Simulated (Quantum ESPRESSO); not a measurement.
# Projected density of states of magnetic Gd2SO2, part 2 of 2

Aim: the densities of states of Gd2SO2 in the lowest state of several starts.

Quantum ESPRESSO 7.5; PBE with U = 4.8 eV on Gd f (atomic projectors); plane waves with SSSP 1.3 efficiency PBE potentials, no spin-orbit coupling.

So far, absolute magnetization (μB): step 2 (the magnetic state) 14.2.

**3. Post-processing**

Level of this step: PBE with U = 4.8 eV on Gd f (atomic projectors); plane waves with SSSP 1.3 efficiency PBE potentials, no spin-orbit coupling, projections on orthogonalised atomic orbitals (Quantum ESPRESSO).

Input file projwfc.in:

```
&PROJWFC
  prefix = 'pwscf'
  outdir = './tmp'
  filpdos = 'pdos'
  ngauss = 0
  degauss = 0.01
  DeltaE = 0.05
  Emin = 3.54
  Emax = 17.54
/
```

Command:

```
OMP_NUM_THREADS=1 mpirun -n 4 projwfc.x -nk 4 -in projwfc.in > projwfc.out
```

The program printed:

```text
[banner, memory and clock lines left out]
Program PROJWFC v.7.5 starts

     [... lines left out ...]
     file Gd.paw.z_18.atompaw.wentzcovitch.v1.2.upf: wavefunction(s)  6S 0P 5D 0D 4F 0F renormalized
     file Gd.paw.z_18.atompaw.wentzcovitch.v1.2.upf: wavefunction(s)  6S 0P 5D 0D 4F 0F renormalized
     file O.pbe-n-kjpaw_psl.0.1.UPF: wavefunction(s)  2P renormalized

     IMPORTANT: XC functional enforced from input :
     Exchange-correlation= PBE
                           (   1   4   3   4   0   0   0)
     Any further DFT definition will be discarded
     Please, verify this is what you really want

     G-vector sticks info

     Gaussian broadening (read from input): ngauss,degauss=   0    0.010000

     Calling projwave ....

  Problem Sizes
  natomwfc =           76
  nbnd     =           41
  nkstot   =           68
  npwx     =         4031
  nkb      =           98

     Atomic states used for projection
     (read from pseudopotential files):

     state #   1: atom   1 (Gd1), wfc  1 (l=0 m= 1)
     state #   2: atom   1 (Gd1), wfc  2 (l=0 m= 1)
     state #   3: atom   1 (Gd1), wfc  3 (l=1 m= 1)
     state #   4: atom   1 (Gd1), wfc  3 (l=1 m= 2)
     state #   5: atom   1 (Gd1), wfc  3 (l=1 m= 3)
     state #   6: atom   1 (Gd1), wfc  4 (l=1 m= 1)
     state #   7: atom   1 (Gd1), wfc  4 (l=1 m= 2)
     state #   8: atom   1 (Gd1), wfc  4 (l=1 m= 3)
     state #   9: atom   1 (Gd1), wfc  5 (l=2 m= 1)
     state #  10: atom   1 (Gd1), wfc  5 (l=2 m= 2)
     state #  11: atom   1 (Gd1), wfc  5 (l=2 m= 3)
     state #  12: atom   1 (Gd1), wfc  5 (l=2 m= 4)
     state #  13: atom   1 (Gd1), wfc  5 (l=2 m= 5)
     state #  14: atom   1 (Gd1), wfc  6 (l=2 m= 1)
     state #  15: atom   1 (Gd1), wfc  6 (l=2 m= 2)
     state #  16: atom   1 (Gd1), wfc  6 (l=2 m= 3)
     state #  17: atom   1 (Gd1), wfc  6 (l=2 m= 4)
     state #  18: atom   1 (Gd1), wfc  6 (l=2 m= 5)
     state #  19: atom   1 (Gd1), wfc  7 (l=3 m= 1)
     state #  20: atom   1 (Gd1), wfc  7 (l=3 m= 2)
     state #  21: atom   1 (Gd1), wfc  7 (l=3 m= 3)
     state #  22: atom   1 (Gd1), wfc  7 (l=3 m= 4)
     state #  23: atom   1 (Gd1), wfc  7 (l=3 m= 5)
     state #  24: atom   1 (Gd1), wfc  7 (l=3 m= 6)
[...]
state #  49: atom   2 (Gd2), wfc  6 (l=2 m= 4)
     state #  50: atom   2 (Gd2), wfc  6 (l=2 m= 5)
     state #  51: atom   2 (Gd2), wfc  7 (l=3 m= 1)
     state #  52: atom   2 (Gd2), wfc  7 (l=3 m= 2)
     state #  53: atom   2 (Gd2), wfc  7 (l=3 m= 3)
     state #  54: atom   2 (Gd2), wfc  7 (l=3 m= 4)
     state #  55: atom   2 (Gd2), wfc  7 (l=3 m= 5)
     state #  56: atom   2 (Gd2), wfc  7 (l=3 m= 6)
     state #  57: atom   2 (Gd2), wfc  7 (l=3 m= 7)
     state #  58: atom   2 (Gd2), wfc  8 (l=3 m= 1)
     state #  59: atom   2 (Gd2), wfc  8 (l=3 m= 2)
     state #  60: atom   2 (Gd2), wfc  8 (l=3 m= 3)
     state #  61: atom   2 (Gd2), wfc  8 (l=3 m= 4)
     state #  62: atom   2 (Gd2), wfc  8 (l=3 m= 5)
     state #  63: atom   2 (Gd2), wfc  8 (l=3 m= 6)
     state #  64: atom   2 (Gd2), wfc  8 (l=3 m= 7)
     state #  65: atom   3 (S  ), wfc  1 (l=0 m= 1)
     state #  66: atom   3 (S  ), wfc  2 (l=1 m= 1)
     state #  67: atom   3 (S  ), wfc  2 (l=1 m= 2)
     state #  68: atom   3 (S  ), wfc  2 (l=1 m= 3)
     state #  69: atom   4 (O  ), wfc  1 (l=0 m= 1)
     state #  70: atom   4 (O  ), wfc  2 (l=1 m= 1)
     state #  71: atom   4 (O  ), wfc  2 (l=1 m= 2)
     state #  72: atom   4 (O  ), wfc  2 (l=1 m= 3)
     state #  73: atom   5 (O  ), wfc  1 (l=0 m= 1)
     state #  74: atom   5 (O  ), wfc  2 (l=1 m= 1)
     state #  75: atom   5 (O  ), wfc  2 (l=1 m= 2)
     state #  76: atom   5 (O  ), wfc  2 (l=1 m= 3)

 [... projections of the bands left out ...]

Lowdin Charges:

     Atom #   1: total charge =  17.6202, s =  2.2427, p =  5.9768, d =  1.9634, f =  7.4373
                 spin up      =  12.2718, s =  1.1261,
                 spin up      =  12.2718, p =  2.9912, pz=  0.9898, px=  1.0007, py=  1.0007,
                 spin up      =  12.2718, d =  1.0193, dz2=  0.2096, dxz=  0.1957, dyz=  0.1957, dx2-y2=  0.2092, dxy=  0.2092,
                 spin up      =  12.2718, f =  7.1352, fz3=  1.0197, fxz2=  1.0187, fyz2=  1.0187, fzx2-zy2=  1.0154, fxyz=  1.0154, fx3-3xy2=  1.0271, f3yx2-y3=  1.0202,
                 spin down    =   5.3484, s =  1.1166,
                 spin down    =   5.3484, p =  2.9856, pz=  0.9919, px=  0.9968, py=  0.9968,
                 spin down    =   5.3484, d =  0.9441, dz2=  0.1902, dxz=  0.1841, dyz=  0.1841, dx2-y2=  0.1928, dxy=  0.1928,
                 spin down    =   5.3484, f =  0.3021, fz3=  0.0466, fxz2=  0.0428, fyz2=  0.0428, fzx2-zy2=  0.0424, fxyz=  0.0424, fx3-3xy2=  0.0395, f3yx2-y3=  0.0457,
                 polarization =   6.9234, s =  0.0094, p =  0.0056, d =  0.0752, f =  6.8332
     Atom #   2: total charge =  17.6202, s =  2.2427, p =  5.9768, d =  1.9634, f =  7.4373
                 spin up      =   5.3484, s =  1.1166,
                 spin up      =   5.3484, p =  2.9856, pz=  0.9919, px=  0.9968, py=  0.9968,
                 spin up      =   5.3484, d =  0.9441, dz2=  0.1902, dxz=  0.1841, dyz=  0.1841, dx2-y2=  0.1928, dxy=  0.1928,
                 spin up      =   5.3484, f =  0.3021, fz3=  0.0466, fxz2=  0.0428, fyz2=  0.0428, fzx2-zy2=  0.0424, fxyz=  0.0424, fx3-3xy2=  0.0395, f3yx2-y3=  0.0457,
                 spin down    =  12.2718, s =  1.1261,
                 spin down    =  12.2718, p =  2.9912, pz=  0.9898, px=  1.0007, py=  1.0007,
                 spin down    =  12.2718, d =  1.0193, dz2=  0.2096, dxz=  0.1957, dyz=  0.1957, dx2-y2=  0.2092, dxy=  0.2092,
                 spin down    =  12.2718, f =  7.1352, fz3=  1.0197, fxz2=  1.0187, fyz2=  1.0187, fzx2-zy2=  1.0154, fxyz=  1.0154, fx3-3xy2=  1.0271, f3yx2-y3=  1.0202,
                 polarization =  -6.9234, s = -0.0094, p = -0.0056, d = -0.0752, f = -6.8332
     Atom #   3: total charge =   6.1345, s =  1.5685, p =  4.5660, d =  0.0000, f =  0.0000
                 spin up      =   3.0673, s =  0.7843,
                 spin up      =   3.0673, p =  2.2830, pz=  0.7587, px=  0.7622, py=  0.7622,
                 spin up      =   3.0673, d =  0.0000, dz2=  0.0000, dxz=  0.0000, dyz=  0.0000, dx2-y2=  0.0000, dxy=  0.0000,
                 spin up      =   3.0673, f =  0.0000, fz3=  0.0000, fxz2=  0.0000, fyz2=  0.0000, fzx2-zy2=  0.0000, fxyz=  0.0000, fx3-3xy2=  0.0000, f3yx2-y3=  0.0000,
                 spin down    =   3.0673, s =  0.7843,
                 spin down    =   3.0673, p =  2.2830, pz=  0.7587, px=  0.7622, py=  0.7622,
                 spin down    =   3.0673, d =  0.0000, dz2=  0.0000, dxz=  0.0000, dyz=  0.0000, dx2-y2=  0.0000, dxy=  0.0000,
                 spin down    =   3.0673, f =  0.0000, fz3=  0.0000, fxz2=  0.0000, fyz2=  0.0000, fzx2-zy2=  0.0000, fxyz=  0.0000, fx3-3xy2=  0.0000, f3yx2-y3=  0.0000,
                 polarization =   0.0000, s =  0.0000, p =  0.0000, d =  0.0000, f =  0.0000
     Atom #   4: total charge =   6.2776, s =  1.6367, p =  4.6409, d =  0.0000, f =  0.0000
                 spin up      =   3.1326, s =  0.8183,
                 spin up      =   3.1326, p =  2.3143, pz=  0.7847, px=  0.7648, py=  0.7648,
                 spin up      =   3.1326, d =  0.0000, dz2=  0.0000, dxz=  0.0000, dyz=  0.0000, dx2-y2=  0.0000, dxy=  0.0000,
                 spin up      =   3.1326, f =  0.0000, fz3=  0.0000, fxz2=  0.0000, fyz2=  0.0000, fzx2-zy2=  0.0000, fxyz=  0.0000, fx3-3xy2=  0.0000, f3yx2-y3=  0.0000,
                 spin down    =   3.1450, s =  0.8184,
                 spin down    =   3.1450, p =  2.3266, pz=  0.7831, px=  0.7717, py=  0.7717,
                 spin down    =   3.1450, d =  0.0000, dz2=  0.0000, dxz=  0.0000, dyz=  0.0000, dx2-y2=  0.0000, dxy=  0.0000,
                 spin down    =   3.1450, f =  0.0000, fz3=  0.0000, fxz2=  0.0000, fyz2=  0.0000, fzx2-zy2=  0.0000, fxyz=  0.0000, fx3-3xy2=  0.0000, f3yx2-y3=  0.0000,
                 polarization =  -0.0124, s = -0.0002, p = -0.0122, d =  0.0000, f =  0.0000
     Atom #   5: total charge =   6.2776, s =  1.6367, p =  4.6409, d =  0.0000, f =  0.0000
                 spin up      =   3.1450, s =  0.8184,
                 spin up      =   3.1450, p =  2.3266, pz=  0.7831, px=  0.7717, py=  0.7717,
                 spin up      =   3.1450, d =  0.0000, dz2=  0.0000, dxz=  0.0000, dyz=  0.0000, dx2-y2=  0.0000, dxy=  0.0000,
                 spin up      =   3.1450, f =  0.0000, fz3=  0.0000, fxz2=  0.0000, fyz2=  0.0000, fzx2-zy2=  0.0000, fxyz=  0.0000, fx3-3xy2=  0.0000, f3yx2-y3=  0.0000,
                 spin down    =   3.1326, s =  0.8183,
                 spin down    =   3.1326, p =  2.3143, pz=  0.7847, px=  0.7648, py=  0.7648,
                 spin down    =   3.1326, d =  0.0000, dz2=  0.0000, dxz=  0.0000, dyz=  0.0000, dx2-y2=  0.0000, dxy=  0.0000,
                 spin down    =   3.1326, f =  0.0000, fz3=  0.0000, fxz2=  0.0000, fyz2=  0.0000, fzx2-zy2=  0.0000, fxyz=  0.0000, fx3-3xy2=  0.0000, f3yx2-y3=  0.0000,
                 polarization =   0.0124, s =  0.0002, p =  0.0122, d =  0.0000, f =  0.0000
     Spilling Parameter:   0.0013
```

It took 7 s on 4 MPI ranks of Intel Xeon Platinum 8375C at 2.90GHz (Ice Lake), shared host; peak memory 0.47 GiB.

The density of states has structure finer than the step of the table below, so its rows give means over 1 eV, whole bins alone (the curve runs from -9.00 to 5.05 eV). Peaks (eV: height): up -6.9: 26, -4.3: 5.09, 3.2: 18.5; down -6.9: 26, -4.3: 5.09, 3.2: 18.5; Gd1 f up = Gd2 f down -6.9: 25.5; Gd1 f down 3.2: 17.1; Gd2 f up 3.2: 17.1.

Gaussian broadening of 0.136 eV on the SCF mesh. Table of density of states by energy, zero at the Fermi level; means over each step; 7 of 9 lines; values in states/eV/cell:

```tsv
energy (eV)	up	down	Gd1 f up = Gd2 f down	Gd1 f down	Gd2 f up	S3 p up	S3 p down
-8	0	0	0	0	0	0	0
-7	7.00	7.00	6.85	2.8e-4	2.8e-4	0.0155	0.0155
-6	0.0494	0.0494	0.00108	7.7e-5	7.7e-5	0.0142	0.0142
-5	1.50	1.50	0.0180	0.00407	0.00407	0.355	0.355
-4	3.36	3.36	0.0260	0.0187	0.0187	0.669	0.669
-3	2.90	2.90	0.0204	0.0392	0.0392	0.785	0.785
-2	1.20	1.20	0.00644	0.0203	0.0203	0.394	0.394
-1	0	0	0	0	0	3.0e-6	3.0e-6
0	0	0	0	0	0	0	0
1	0.0105	0.0105	0	8.1e-4	8.1e-4	2.4e-6	2.4e-6
2	1.04	1.04	2.4e-4	0.149	0.149	0.00935	0.00935
3	7.35	7.35	1.5e-4	6.14	6.14	0.0449	0.0449
4	2.78	2.78	2.2e-4	0.496	0.496	0.0792	0.0792
```

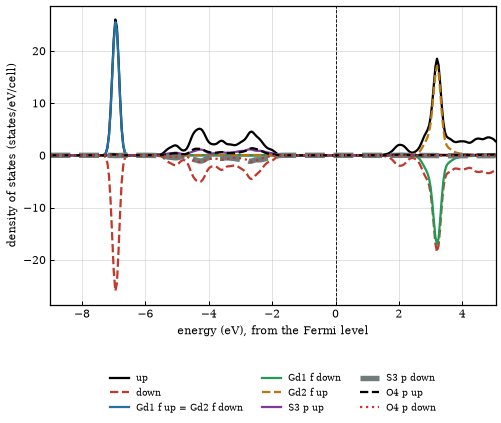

Density of states against energy. Down spins are drawn negative.

**4. Summary of results**

- state: antiferromagnetic
- largest moment in a sphere: 6.86 μB

In words: Distinct peaks of the density of states (up) stand at -6.95, -4.30 and 3.20 eV; the one at -6.95 eV is strongest. These are Kohn–Sham states without spin–orbit coupling, on the mesh of the self-consistent run. The moments are opposed on like sites, so the totals of the two spins are equal and the projections on single atoms show the splitting. The 4f shell is half filled, so the spin-only picture is fair.

[Logs and program files are shortened in this print: banners, set-up blocks, solver, clock and traceback lines can be left out without a mark of their own.]

[Logs are printed without paths, hosts, clocks, repeated set-up lines and the standing remarks that a program may print on its own settings, such as how far it seeks lower states.]

[Hosts, paths, dates, database ids (printed as entryN), source tags and the programs' standing remarks are cut or masked in the printed files.]

[Where a cell is said to come from a database of computed structures, the database is the Materials Project.]
